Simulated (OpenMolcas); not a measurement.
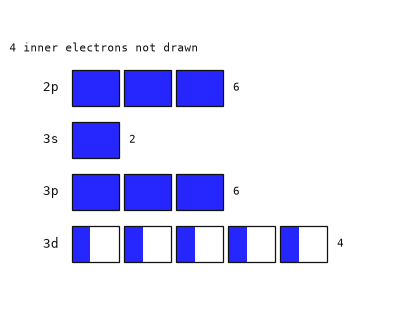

The outer shells of the leading configuration of the lowest level: a box for each of the 2l + 1 orbitals, shaded by the share of the shell that is filled, with the electron count at the right.

# Run report: Mn³⁺, multiconfigurational calculation (part 1 of 2)

Mn³⁺, among 4 point charges of −2 e at 1.96 Å, tetrahedron (Td), whose field is part of the energies. Computed at this level: state-averaged CASSCF, active space 4 electrons in the shell 3d, basis ANO-RCC-VTZP, DKH2 scalar Hamiltonian, spin-orbit coupling by RASSI with atomic mean-field integrals (OpenMolcas).

Input:
```
&GATEWAY
Coord
1

Mn 0.0 0.0 0.0
Basis=ANO-RCC-VTZP
Group=NoSym
NoMove
AngMom=0.0 0.0 0.0
AMFI
XField
4 Angstrom 0
1.131607 1.131607 1.131607 -2.000000
1.131607 -1.131607 -1.131607 -2.000000
-1.131607 1.131607 -1.131607 -2.000000
-1.131607 -1.131607 1.131607 -2.000000
&SEWARD
&RASSCF
FileOrb=start.orb
Symmetry=1
Spin=5
nActEl=4 0 0
Inactive=9
Ras2=5
CIRoot=5 5 1
SDav=5
CIMx=300
Iter=120 100
PrWF=0.3
OrbListing=Nothing
MaxOrb=0
>>> COPY $Project.JobIph JOB001
&RASSCF
FileOrb=start.orb
Symmetry=1
Spin=3
nActEl=4 0 0
Inactive=9
Ras2=5
CIRoot=45 45 1
SDav=45
CIMx=300
Iter=120 100
PrWF=0.3
OrbListing=Nothing
MaxOrb=0
>>> COPY $Project.JobIph JOB002
&RASSCF
FileOrb=start.orb
Symmetry=1
Spin=1
nActEl=4 0 0
Inactive=9
Ras2=5
CIRoot=50 50 1
SDav=50
CIMx=300
Iter=120 100
PrWF=0.3
OrbListing=Nothing
MaxOrb=0
>>> COPY $Project.JobIph JOB003
&RASSI
NrOfJobIphs=3 5 45 50
1 2 3 4 5
1 2 3 4 5 6 7 8 9 10 11 12 13 14 15 16 17 18 19 20 21 22 23 24 25 26 27
28 29 30 31 32 33 34 35 36 37 38 39 40 41 42 43 44 45
1 2 3 4 5 6 7 8 9 10 11 12 13 14 15 16 17 18 19 20 21 22 23 24 25 26 27
28 29 30 31 32 33 34 35 36 37 38 39 40 41 42 43 44 45 46 47 48 49 50
IphNames
JOB001
JOB002
JOB003
EJob
SpinOrbit
DIPRint=1.0
SOCoupling=1000.0
Subsets=2
Property=9
'ANGMOM' 1 'ANGMOM' 2 'ANGMOM' 3 'MLTPL  1' 1 'MLTPL  1' 2 'MLTPL  1' 3
'AMFI' 1 'AMFI' 2 'AMFI' 3
SOProperty=3
'ANGMOM' 1 'ANGMOM' 2 'ANGMOM' 3
```

The file start.orb holds starting orbitals from an earlier step. A driver script formed the levels outside the program, from RASSI's spin-orbit matrix and the active-space energies, averaged over the components of each term or state.

Hardware: 1 thread of Intel Xeon (Granite Rapids), 192 GiB of memory available, shared host.

Command:
```bash
OMP_NUM_THREADS=1 MOLCAS_MEM=1689 MOLCAS_PROJECT=a pymolcas a.inp > a.log  # once for each step of the input, in one work folder
```

The program's output (extracts):
```
--- SEWARD ---
Basis set label: MN.ANO-RCC...6S5P3D2F1G.

      Electronic valence basis set:
      ------------------
      Associated Effective Charge  25.000000 au
      Associated Actual Charge     25.000000 au
      Nuclear Model: Point charge

      Shell  nPrim  nBasis  Cartesian Spherical Contaminant
         s      21       6        X
         p      15       5        X
         d      10       3                 X
         f       6       2                 X
         g       4       1                 X
                  Relativistic Douglas-Kroll-Hess integrals:
                    - DKH order of Hamiltonian: 2
                    - DKH order of Properties : 0
                  Atomic mean-field integrals
--- RASSCF ---
Wave function specifications:
      -----------------------------

      Number of closed shell electrons          18
      Number of electrons in active shells       4
      Max number of holes in RAS1 space          0
      Max nr of electrons in RAS3 space          0
      Number of inactive orbitals                9
      Number of active orbitals                  5
      Number of secondary orbitals              45
      Spin quantum number                      2.0
      State symmetry                             1
Orbital specifications:
      -----------------------

      Symmetry species                           1
                                                 a
      Frozen orbitals                            0
      Inactive orbitals                          9
      Active orbitals                            5
      RAS1 orbitals                              0
      RAS2 orbitals                              5
      RAS3 orbitals                              0
      Secondary orbitals                        45
      Deleted orbitals                           0
      Number of basis functions                 59
      Number of CSFs                             5
      Number of root(s) required                 5
      Iter CI   SX   CI       RASSCF       Energy    max ROT     max BLB   max BLB  Level Ln srch  Step   QN
          iter iter root      energy       change     param      element    value   shift minimum  type update
 Nr of preliminary CI iterations:   1
      Total energies have been shifted. Add                -1000.00 au
        1   1   13    0  -161.70546721    0.00E+00  -1.80E-01*   7  21 1 -3.32E-01*  0.00   0.00    SX    NO
        2   1   13    0  -161.86493145   -1.59E-01*  5.24E-02    8  22 1  2.24E-01*  0.25   0.00    SX    NO
        3   1   13    0  -161.88846447   -2.35E-02* -2.91E-02    9  23 1 -8.58E-02*  0.10   0.00    SX    NO
        4   1   13    0  -161.89262926   -4.16E-03* -1.60E-02    9  23 1  4.66E-02*  0.17   0.00    SX    NO
        5   1   12    0  -161.89384434   -1.22E-03*  5.45E-03    9  23 1 -2.34E-02*  0.13   0.66    QN   YES
        6   1    9    0  -161.89427642   -4.32E-04* -2.28E-04    8  22 1 -4.90E-04*  0.15   1.02    QN   YES
        7   1    8    0  -161.89427667   -2.46E-07*  6.83E-05    9  10 1  4.33E-05   0.15   0.84    QN   YES
        8   1    7    0  -161.89427669   -2.11E-08*  5.34E-06    9  10 1  1.60E-05   0.15   1.00    QN   YES
        9   1    5    0  -161.89427669   -5.31E-10  -2.26E-06    7  11 1  4.84E-06   0.15   1.22    QN   YES
      Convergence after  9 iterations
       10   1    5    0  -161.89427669   -3.75E-11  -2.26E-06    9  27 1 -2.88E-07   0.15   1.22    QN   YES
      Natural orbitals and occupation numbers for root  1
      sym 1:   1.000000   1.000000   1.000000   0.000000   1.000000
      Natural orbitals and occupation numbers for root  2
      sym 1:   1.000000   0.000000   1.000000   1.000000   1.000000
      Natural orbitals and occupation numbers for root  3
      sym 1:  -0.000000   1.000000   1.000000   1.000000   1.000000
::    RASSCF root number  1 Total energy:  -1161.89685017
::    RASSCF root number  2 Total energy:  -1161.89685017
::    RASSCF root number  3 Total energy:  -1161.89685017
::    RASSCF root number  4 Total energy:  -1161.89041647
::    RASSCF root number  5 Total energy:  -1161.89041647
--- RASSCF ---
Wave function specifications:
      -----------------------------

      Number of closed shell electrons          18
      Number of electrons in active shells       4
      Max number of holes in RAS1 space          0
      Max nr of electrons in RAS3 space          0
      Number of inactive orbitals                9
      Number of active orbitals                  5
      Number of secondary orbitals              45
      Spin quantum number                      1.0
      State symmetry                             1
Orbital specifications:
      -----------------------

      Symmetry species                           1
                                                 a
      Frozen orbitals                            0
      Inactive orbitals                          9
      Active orbitals                            5
      RAS1 orbitals                              0
      RAS2 orbitals                              5
      RAS3 orbitals                              0
      Secondary orbitals                        45
      Deleted orbitals                           0
      Number of basis functions                 59
      Number of CSFs                            45
      Number of root(s) required                45
      Iter CI   SX   CI       RASSCF       Energy    max ROT     max BLB   max BLB  Level Ln srch  Step   QN
          iter iter root      energy       change     param      element    value   shift minimum  type update
 Nr of preliminary CI iterations:   1
      Total energies have been shifted. Add                -1000.00 au
        1   1   12    0  -161.73073338    0.00E+00  -1.71E-02   14  31 1 -1.70E-02*  0.15   0.00    SX    NO
        2   1   12    0  -161.73172632   -9.93E-04* -4.89E-03    9  23 1 -1.76E-02*  0.12   0.00    SX    NO
        3   1   12    0  -161.73185385   -1.28E-04*  2.93E-03    9  23 1  6.54E-03*  0.13   0.00    SX    NO
        4   1   11    0  -161.73188644   -3.26E-05* -1.44E-03    9  23 1 -4.16E-03*  0.13   0.00    SX    NO
        5   1   10    0  -161.73189561   -9.16E-06*  5.13E-04    9  23 1  2.13E-03*  0.13   0.65    QN   YES
        6   1    7    0  -161.73189939   -3.78E-06* -5.52E-06    6  17 1  1.20E-05   0.13   1.00    QN   YES
        7   1    4    0  -161.73189939   -4.56E-10   6.72E-07    6  17 1  3.59E-06   0.13   1.20    QN   YES
      Convergence after  7 iterations
        8   1    4    0  -161.73189939   -1.89E-11   6.72E-07    9  26 1  2.74E-07   0.13   1.20    QN   YES
      Natural orbitals and occupation numbers for root  1
      sym 1:   0.729454   0.390407   1.520759   0.390417   0.968963
      Natural orbitals and occupation numbers for root  2
      sym 1:   1.038813   0.429124   0.386082   0.690746   1.455236
      Natural orbitals and occupation numbers for root  3
      sym 1:   0.386081   0.690755   1.455250   0.429116   1.038798
::    RASSCF root number  1 Total energy:  -1161.79297644
::    RASSCF root number  2 Total energy:  -1161.79297644
::    RASSCF root number  3 Total energy:  -1161.79297644
::    RASSCF root number  4 Total energy:  -1161.79065350
::    RASSCF root number  5 Total energy:  -1161.79065350
::    RASSCF root number  6 Total energy:  -1161.79065350
::    RASSCF root number  7 Total energy:  -1161.78679071
::    RASSCF root number  8 Total energy:  -1161.78679071
::    RASSCF root number  9 Total energy:  -1161.78679071
::    RASSCF root number 10 Total energy:  -1161.78566293
::    RASSCF root number 11 Total energy:  -1161.78566293
::    RASSCF root number 12 Total energy:  -1161.77701286
::    RASSCF root number 13 Total energy:  -1161.77701286
::    RASSCF root number 14 Total energy:  -1161.77701286
::    RASSCF root number 15 Total energy:  -1161.77232575
::    RASSCF root number 16 Total energy:  -1161.77232575
::    RASSCF root number 17 Total energy:  -1161.77232575
::    RASSCF root number 18 Total energy:  -1161.77076826
::    RASSCF root number 19 Total energy:  -1161.77076826
::    RASSCF root number 20 Total energy:  -1161.77076826
::    RASSCF root number 21 Total energy:  -1161.76945270
::    RASSCF root number 22 Total energy:  -1161.76354256
::    RASSCF root number 23 Total energy:  -1161.76354256
::    RASSCF root number 24 Total energy:  -1161.76354256
::    RASSCF root number 25 Total energy:  -1161.75998114
::    RASSCF root number 26 Total energy:  -1161.75998114
::    RASSCF root number 27 Total energy:  -1161.75703727
::    RASSCF root number 28 Total energy:  -1161.75703727
::    RASSCF root number 29 Total energy:  -1161.75703727
::    RASSCF root number 30 Total energy:  -1161.75614738
--- RASSCF ---
Wave function specifications:
      -----------------------------

      Number of closed shell electrons          18
      Number of electrons in active shells       4
      Max number of holes in RAS1 space          0
      Max nr of electrons in RAS3 space          0
      Number of inactive orbitals                9
      Number of active orbitals                  5
      Number of secondary orbitals              45
      Spin quantum number                      0.0
      State symmetry                             1
Orbital specifications:
      -----------------------

      Symmetry species                           1
                                                 a
      Frozen orbitals                            0
      Inactive orbitals                          9
      Active orbitals                            5
      RAS1 orbitals                              0
      RAS2 orbitals                              5
      RAS3 orbitals                              0
      Secondary orbitals                        45
      Deleted orbitals                           0
      Number of basis functions                 59
      Number of CSFs                            50
      Number of root(s) required                50
      Iter CI   SX   CI       RASSCF       Energy    max ROT     max BLB   max BLB  Level Ln srch  Step   QN
          iter iter root      energy       change     param      element    value   shift minimum  type update
 Nr of preliminary CI iterations:   1
      Total energies have been shifted. Add                -1000.00 au
        1   1   11    0  -161.65129858    0.00E+00  -6.70E-03   11  28 1 -6.67E-03*  0.13   0.00    SX    NO
        2   1   12    0  -161.65155159   -2.53E-04*  1.90E-03    7  23 1 -9.05E-03*  0.12   0.00    SX    NO
        3   1   11    0  -161.65158441   -3.28E-05*  1.14E-03    7  23 1  3.50E-03*  0.12   0.00    SX    NO
        4   1   10    0  -161.65159309   -8.68E-06*  5.75E-04    7  23 1 -2.22E-03*  0.12   0.00    SX    NO
        5   1   10    0  -161.65159564   -2.55E-06*  2.08E-04    7  23 1  1.17E-03*  0.12   0.65    QN   YES
        6   1    5    0  -161.65159674   -1.10E-06*  1.66E-06    6  17 1  6.36E-06   0.12   1.00    QN   YES
        7   1    3    0  -161.65159674   -8.39E-11   2.26E-07    6  17 1  1.66E-06   0.12   1.20    QN   YES
      Convergence after  7 iterations
        8   1    3    0  -161.65159674   -3.18E-12   2.26E-07    7  26 1 -1.08E-07   0.12   1.20    QN   YES
      Natural orbitals and occupation numbers for root  1
      sym 1:   1.728179   0.181214   0.181214   0.181214   1.728179
      Natural orbitals and occupation numbers for root  2
      sym 1:   0.375085   0.110900   1.538755   0.772310   1.202951
      Natural orbitals and occupation numbers for root  3
      sym 1:   1.608996   0.286235   1.132178   0.122179   0.850412
::    RASSCF root number  1 Total energy:  -1161.74528629
::    RASSCF root number  2 Total energy:  -1161.74173417
::    RASSCF root number  3 Total energy:  -1161.74173417
::    RASSCF root number  4 Total energy:  -1161.74173417
::    RASSCF root number  5 Total energy:  -1161.73830237
::    RASSCF root number  6 Total energy:  -1161.73830237
::    RASSCF root number  7 Total energy:  -1161.73830237
::    RASSCF root number  8 Total energy:  -1161.73304291
::    RASSCF root number  9 Total energy:  -1161.73304291
::    RASSCF root number 10 Total energy:  -1161.73264771
::    RASSCF root number 11 Total energy:  -1161.73193995
::    RASSCF root number 12 Total energy:  -1161.73193995
::    RASSCF root number 13 Total energy:  -1161.73193995
::    RASSCF root number 14 Total energy:  -1161.72957753
::    RASSCF root number 15 Total energy:  -1161.72759069
::    RASSCF root number 16 Total energy:  -1161.72759069
::    RASSCF root number 17 Total energy:  -1161.72759069
::    RASSCF root number 18 Total energy:  -1161.72560763
::    RASSCF root number 19 Total energy:  -1161.72560763
::    RASSCF root number 20 Total energy:  -1161.72055701
::    RASSCF root number 21 Total energy:  -1161.72055701
::    RASSCF root number 22 Total energy:  -1161.72055701
::    RASSCF root number 23 Total energy:  -1161.69804418
::    RASSCF root number 24 Total energy:  -1161.68868952
::    RASSCF root number 25 Total energy:  -1161.68868952
::    RASSCF root number 26 Total energy:  -1161.68868952
::    RASSCF root number 27 Total energy:  -1161.68100314
::    RASSCF root number 28 Total energy:  -1161.68100314
::    RASSCF root number 29 Total energy:  -1161.65422726
::    RASSCF root number 30 Total energy:  -1161.65285031
```

(Continued in part 2.) Outcome of the run: converged.

Time and hardware: the OpenMolcas run behind this needed 20 s (wall time) on one thread of Intel Xeon 6975P-C (Granite Rapids). The machine was shared, so the time is rough.
